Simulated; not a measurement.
**C₁₀H₁₈FNOTi: single points with varied inputs**

How do the results and run time of C₁₀H₁₈FNOTi respond when the settings are drawn wide?

The runs use an electronic-structure code, Gaussian basis; the settings change from run to run.

**1. The geometry**

An earlier PBE0-D4 in a triple-zeta def2 set relaxation fixed the geometry.

SMILES `CC[C@@]12[C@H]3[C@H]4[C@H]5[C@@H]1[Ti]4532([F])([O]C)[N](C)C`, 32 atoms, charge 0, spin multiplicity 1.

Atoms are counted from 1 here; the program's logs count them from 0.

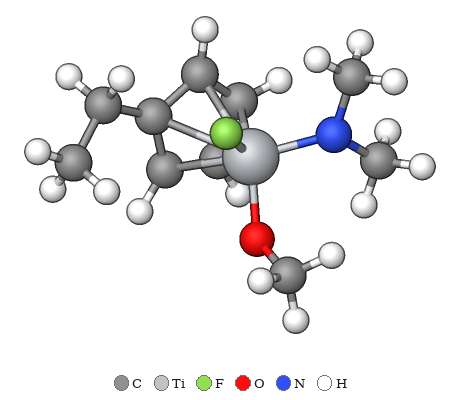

The geometry (carbon grey, titanium light grey, fluorine green, oxygen red, nitrogen blue, hydrogen white).

**2. BHLYP/STO-3G**

This run has unrestricted orbitals.

in.yaml reads:

```yaml
crystal:
  periodic: [false, false, false]
  atoms:
    - {symbol: C, position_ang: [-3.249960, -1.886525, -0.054437]}
    - {symbol: C, position_ang: [-3.064138, -0.518306, 0.577430]}
    - {symbol: C, position_ang: [-2.055353, 0.345517, -0.107671]}
    - {symbol: C, position_ang: [-1.398393, 1.457611, 0.471758]}
    - {symbol: C, position_ang: [-0.509701, 2.007326, -0.476918]}
    - {symbol: C, position_ang: [-0.596846, 1.223789, -1.644307]}
    - {symbol: C, position_ang: [-1.548277, 0.204176, -1.414734]}
    - {symbol: Ti, position_ang: [0.322420, -0.130222, 0.055564]}
    - {symbol: F, position_ang: [-0.155662, -1.135006, 1.471288]}
    - {symbol: O, position_ang: [0.989619, -1.224981, -1.236107]}
    - {symbol: C, position_ang: [1.972747, -2.207804, -1.068721]}
    - {symbol: N, position_ang: [1.916304, 0.676793, 0.680548]}
    - {symbol: C, position_ang: [2.925405, 1.223221, -0.185510]}
    - {symbol: C, position_ang: [1.979508, 1.199983, 2.021203]}
    - {symbol: H, position_ang: [-2.311954, -2.446371, -0.055528]}
    - {symbol: H, position_ang: [-3.987544, -2.469299, 0.500479]}
    - {symbol: H, position_ang: [-3.600870, -1.809002, -1.086312]}
    - {symbol: H, position_ang: [-2.765666, -0.635197, 1.623273]}
    - {symbol: H, position_ang: [-4.023064, 0.013730, 0.590385]}
    - {symbol: H, position_ang: [-1.530953, 1.798919, 1.489486]}
    - {symbol: H, position_ang: [0.137899, 2.858119, -0.324920]}
    - {symbol: H, position_ang: [-0.010279, 1.347866, -2.542434]}
    - {symbol: H, position_ang: [-1.792852, -0.585728, -2.108295]}
    - {symbol: H, position_ang: [2.789578, -1.857984, -0.424664]}
    - {symbol: H, position_ang: [2.387902, -2.476952, -2.045829]}
    - {symbol: H, position_ang: [1.548667, -3.111088, -0.615710]}
    - {symbol: H, position_ang: [2.825147, 2.314480, -0.300372]}
    - {symbol: H, position_ang: [2.865147, 0.772383, -1.178059]}
    - {symbol: H, position_ang: [3.930503, 1.031690, 0.215588]}
    - {symbol: H, position_ang: [1.838708, 2.292293, 2.046473]}
    - {symbol: H, position_ang: [1.215065, 0.741241, 2.651980]}
    - {symbol: H, position_ang: [2.956876, 0.985328, 2.475074]}
basis:
  gaussian: {orbitals: STO-3G}
magnetization: {spin_polarized: true, initial_magnetization: 0}
hamiltonian: {xc: {name: BHLYP}}
output: {forces: true}
```

Started as:

```bash
dft run in.yaml --threads 11 --pin off --events-out ev --progress --plain --max-ram 174080MiB --backend cpu
```

Standard output, cut to the lines that bear on the results:

```text
Functional definition: BHLYP
  name "BHLYP"
  cite "Becke, J. Chem. Phys. 98, 1372 (1993) doi:10.1063/1.464304"
  cite "Becke, Phys. Rev. A 38, 3098 (1988) doi:10.1103/PhysRevA.38.3098"
  cite "Lee, Yang & Parr, Phys. Rev. B 37, 785 (1988) doi:10.1103/PhysRevB.37.785"
[...]
1446 factors; integrals over basis functions are off by at most 5.0e-5 eV
[...]
mean field -39579.19979408 eV, -1454.5087646874 hartree, gradient 1.5e-5 eV, S^2 0.000000; 0 other end points of the search recorded, 0 dependent functions left out
[...]
reference -39579.20001750 eV, -1454.5087728978 hartree; 62, 62 occupied and 39, 39 virtual orbitals, 1446 factors
Total energy: -39579.20001750 eV, -1454.5087728978 hartree
Atom 0 at    -3.249960    -1.886525    -0.054437 Å, force    -0.149945    -0.923095    -0.444812 eV/Å
Atom 1 at    -3.064138    -0.518306     0.577430 Å, force    -0.803385     0.251221     0.896576 eV/Å
Atom 2 at    -2.055353     0.345517    -0.107671 Å, force     0.551950     0.023496    -0.169148 eV/Å
Atom 3 at    -1.398393     1.457611     0.471758 Å, force     0.266645     0.006003     0.814616 eV/Å
Atom 4 at    -0.509701     2.007326    -0.476918 Å, force     0.393825     0.327313     0.097359 eV/Å
Atom 5 at    -0.596846     1.223789    -1.644307 Å, force     0.593454    -0.057781    -0.399115 eV/Å
Atom 6 at    -1.548277     0.204176    -1.414734 Å, force     0.223031    -0.670345    -0.282579 eV/Å
[...]
Atom 16 at    -3.600870    -1.809002    -1.086312 Å, force     0.042842     0.057241     0.055274 eV/Å
Atom 17 at    -2.765666    -0.635197     1.623273 Å, force     0.002594    -0.059569     0.067761 eV/Å
Atom 18 at    -4.023064     0.013730     0.590385 Å, force    -0.076936    -0.048556    -0.012074 eV/Å
Atom 19 at    -1.530953     1.798919     1.489486 Å, force    -0.133572     0.161751     0.089386 eV/Å
Atom 20 at     0.137899     2.858119    -0.324920 Å, force     0.076041     0.218713     0.006790 eV/Å
Atom 21 at    -0.010279     1.347866    -2.542434 Å, force     0.005811     0.130182    -0.241353 eV/Å
Atom 22 at    -1.792852    -0.585728    -2.108295 Å, force    -0.171232    -0.080548    -0.199862 eV/Å
Atom 23 at     2.789578    -1.857984    -0.424664 Å, force     0.290247    -0.113245     0.061158 eV/Å
Atom 24 at     2.387902    -2.476952    -2.045829 Å, force     0.229914    -0.187663    -0.238112 eV/Å
Atom 25 at     1.548667    -3.111088    -0.615710 Å, force     0.037649    -0.364478     0.081872 eV/Å
Atom 26 at     2.825147     2.314480    -0.300372 Å, force     0.068140     0.029349    -0.064786 eV/Å
Atom 27 at     2.865147     0.772383    -1.178059 Å, force    -0.010731    -0.050935    -0.095070 eV/Å
Atom 28 at     3.930503     1.031690     0.215588 Å, force     0.130037     0.040514    -0.062383 eV/Å
Atom 29 at     1.838708     2.292293     2.046473 Å, force    -0.006507     0.024055     0.114413 eV/Å
Atom 30 at     1.215065     0.741241     2.651980 Å, force    -0.095593    -0.027801     0.058204 eV/Å
Atom 31 at     2.956876     0.985328     2.475074 Å, force     0.060973     0.073263     0.150662 eV/Å
Dipole moment:    -0.022681     0.064170     0.028835 e Å
```

Wall time 6 s (11 threads of AMD EPYC 7R13, shared host).

Largest force 3.785 eV/Å, dipole 0.36 D, ⟨S²⟩ 0.000.

**3. RPBE/def2-TZVPP**

Options: a point charge of 2.00 e beside it, D3(BJ) with three-body dispersion.

in.yaml, as its differences from that of step 2:

```diff
@@ -36,5 +36,4 @@
 basis:
-  gaussian: {orbitals: STO-3G}
-magnetization: {spin_polarized: true, initial_magnetization: 0}
-hamiltonian: {xc: {name: BHLYP}}
+  gaussian: {orbitals: def2-TZVPP, point_charges: [{charge: 2.00, position_ang: [7.020, -0.963, 0.858]}]}
+hamiltonian: {xc: {name: RPBE}, dispersion: d3bjatm}
 output: {forces: true}
```

Started as:

```bash
dft run in.yaml --threads 11 --pin off --events-out ev --progress --plain --max-ram 174080MiB --backend cuda --devices 0, --max-vram 75GiB
```

Standard output, cut to the lines that bear on the results:

```text
Functional definition: RPBE
  name "RPBE"
  cite "Hammer, Hansen & Nørskov, Phys. Rev. B 59, 7413 (1999) doi:10.1103/PhysRevB.59.7413"
  cite "Perdew, Burke & Ernzerhof, Phys. Rev. Lett. 77, 3865 (1996) doi:10.1103/PhysRevLett.77.3865"
[...]
3756 factors; their error is unknown
[...]
mean field -40043.38306745 eV, -1471.5671853490 hartree, gradient 2.6e-5 eV, S^2 0.000000; 0 other end points of the search recorded, 0 dependent functions left out
[...]
reference -40043.38314330 eV, -1471.5671881364 hartree; 62, 62 occupied and 657, 657 virtual orbitals, 3756 factors
Total energy: -40048.18456375 eV, -1471.7436370832 hartree
Atom 0 at    -3.249960    -1.886525    -0.054437 Å, force    -0.028796    -0.119575    -0.095956 eV/Å
Atom 1 at    -3.064138    -0.518306     0.577430 Å, force     0.031371     0.045495     0.069258 eV/Å
[...]
Atom 22 at    -1.792852    -0.585728    -2.108295 Å, force    -0.050134    -0.122415    -0.092001 eV/Å
Atom 23 at     2.789578    -1.857984    -0.424664 Å, force     0.402624     0.198448     0.379874 eV/Å
Atom 24 at     2.387902    -2.476952    -2.045829 Å, force     0.115281    -0.094151    -0.250413 eV/Å
Atom 25 at     1.548667    -3.111088    -0.615710 Å, force    -0.047799    -0.192669     0.125621 eV/Å
Atom 26 at     2.825147     2.314480    -0.300372 Å, force     0.178369     0.179065     0.013159 eV/Å
Atom 27 at     2.865147     0.772383    -1.178059 Å, force    -0.052327    -0.109592    -0.206860 eV/Å
Atom 28 at     3.930503     1.031690     0.215588 Å, force     1.012874    -0.180990     0.374515 eV/Å
Atom 29 at     1.838708     2.292293     2.046473 Å, force     0.007476     0.167633     0.054249 eV/Å
Atom 30 at     1.215065     0.741241     2.651980 Å, force    -0.120540    -0.086197     0.074737 eV/Å
Atom 31 at     2.956876     0.985328     2.475074 Å, force     0.413859    -0.071418     0.212758 eV/Å
Dipole moment:    -1.105030     0.352837    -0.218590 e Å
```

It took 12 s on 1 × H100 with 11 threads of AMD EPYC 7R13, shared host.

Largest force 1.727 eV/Å, dipole 5.67 D.

**4. B3LYP/6-31G***

Set apart from the defaults: charge -1, multiplicity 2, atoms shaken by 0.15 Å, D3(BJ) dispersion, high accuracy, the search for lower states set to off.

in.yaml reads:

```yaml
crystal:
  periodic: [false, false, false]
  atoms:
    - {symbol: C, position_ang: [-3.175941, -1.768360, 0.047865]}
    - {symbol: C, position_ang: [-3.194317, -0.564731, 0.732074]}
    - {symbol: C, position_ang: [-1.849706, 0.467937, -0.064196]}
    - {symbol: C, position_ang: [-1.322850, 1.566675, 0.762700]}
    - {symbol: C, position_ang: [-0.229050, 2.062555, -0.536439]}
    - {symbol: C, position_ang: [-0.777844, 1.179808, -1.804365]}
    - {symbol: C, position_ang: [-1.918165, 0.369950, -1.226442]}
    - {symbol: Ti, position_ang: [0.343626, -0.099896, -0.228532]}
    - {symbol: F, position_ang: [-0.132809, -1.183453, 1.622232]}
    - {symbol: O, position_ang: [0.947237, -1.304153, -1.105237]}
    - {symbol: C, position_ang: [1.845549, -2.296628, -0.972609]}
    - {symbol: N, position_ang: [1.766241, 0.721320, 0.645131]}
    - {symbol: C, position_ang: [3.268191, 1.151060, -0.335017]}
    - {symbol: C, position_ang: [2.073899, 1.372741, 2.049028]}
    - {symbol: H, position_ang: [-2.455049, -2.655170, 0.183797]}
    - {symbol: H, position_ang: [-3.886446, -2.525316, 0.337832]}
    - {symbol: H, position_ang: [-3.655313, -1.676935, -1.165503]}
    - {symbol: H, position_ang: [-2.731872, -0.688650, 1.322874]}
    - {symbol: H, position_ang: [-3.871557, -0.196853, 0.497734]}
    - {symbol: H, position_ang: [-1.517260, 1.769696, 1.767298]}
    - {symbol: H, position_ang: [-0.042762, 2.632825, -0.212620]}
    - {symbol: H, position_ang: [-0.291673, 1.415112, -2.530706]}
    - {symbol: H, position_ang: [-1.623977, -0.586054, -2.241956]}
    - {symbol: H, position_ang: [2.905389, -1.936437, -0.547816]}
    - {symbol: H, position_ang: [2.365992, -2.328777, -1.921984]}
    - {symbol: H, position_ang: [1.386201, -3.108600, -0.613856]}
    - {symbol: H, position_ang: [2.915419, 2.238013, -0.163356]}
    - {symbol: H, position_ang: [2.765957, 0.763471, -1.457190]}
    - {symbol: H, position_ang: [4.064582, 1.144282, 0.397448]}
    - {symbol: H, position_ang: [1.810256, 2.305815, 2.185347]}
    - {symbol: H, position_ang: [1.008135, 1.156849, 2.807158]}
    - {symbol: H, position_ang: [3.071895, 1.099471, 2.364490]}
basis:
  gaussian: {orbitals: "6-31G*"}
total_charge: -1
magnetization: {spin_polarized: true, initial_magnetization: 1}
hamiltonian: {xc: {name: B3LYP}, dispersion: d3bj}
accuracy: high
scf: {lower_state_search: off}
```

Started as:

```bash
dft run in.yaml --threads 11 --pin off --events-out ev --progress --plain --max-ram 174080MiB --backend cpu
```

Standard output, cut to the lines that bear on the results:

```text
Functional definition: B3LYP
  name "B3LYP"
  cite "Stephens, Devlin, Chabalowski & Frisch, J. Phys. Chem. 98, 11623 (1994) doi:10.1021/j100096a001"
  cite "Becke, Phys. Rev. A 38, 3098 (1988) doi:10.1103/PhysRevA.38.3098"
  cite "Lee, Yang & Parr, Phys. Rev. B 37, 785 (1988) doi:10.1103/PhysRevB.37.785"
  cite "Vosko, Wilk & Nusair, Can. J. Phys. 58, 1200 (1980) doi:10.1139/p80-159"
[...]
6721 factors; integrals over basis functions are off by at most 7.1e-8 eV
[...]
mean field -40003.34393308 eV, -1470.0957743004 hartree, gradient 8.3e-8 eV, S^2 0.758668; 0 other end points of the search recorded, 0 dependent functions left out
reference -40003.34400390 eV, -1470.0957769029 hartree; 63, 62 occupied and 204, 205 virtual orbitals, 6721 factors
Total energy: -40005.15164080 eV, -1470.1622063338 hartree
Checks for a lower state left out: stability, starts, cluster_reference, orbital_swaps, neighbouring_geometries, increment
```

It took 38 s on 11 threads of AMD EPYC 7R13, shared host; peak memory 3 GiB.

⟨S²⟩ 0.759.

(Part 1 of 2 ends here.)
